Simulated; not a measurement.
# Neighbours in MgCu₂, shell by shell

MgCu₂, cubic, space group Fd3̄m (No. 227); a = 7.045 Å. Cell and atoms were relaxed with PBE.

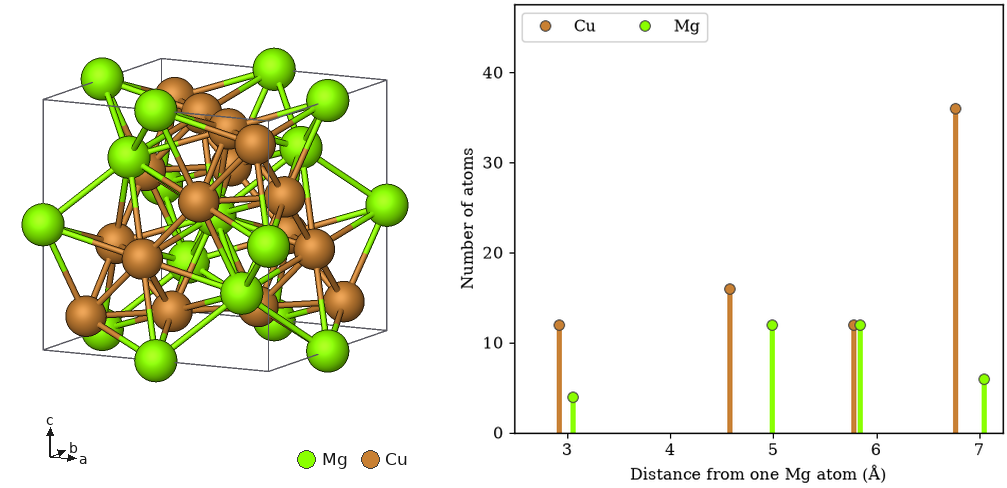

Counting outward from one Mg, the atoms come in shells: 12 Cu at 2.92 Å, 4 Mg at 3.05 Å, 16 Cu at 4.58 Å and 12 Mg at 4.98 Å. A pair distribution function has its peaks at these distances, each broadened by the atoms' motion. The nearest other Mg atoms lie 3.05 Å away, 1.04 times as far as the first shell.

| distance (Å) | element | atoms |
| --- | --- | --- |
| 2.921 | Cu | 12 |
| 3.051 | Mg | 4 |
| 4.576 | Cu | 16 |
| 4.982 | Mg | 12 |
| 5.775 | Cu | 12 |
| 5.842 | Mg | 12 |
| 6.765 | Cu | 36 |
| 7.045 | Mg | 6 |

The run (cell relaxation, PBE, MgCu2, 6 atoms, k-mesh 8×8×8, cutoff 420 eV) took 11 s on 4 threads of Arm Neoverse V1, shared host.
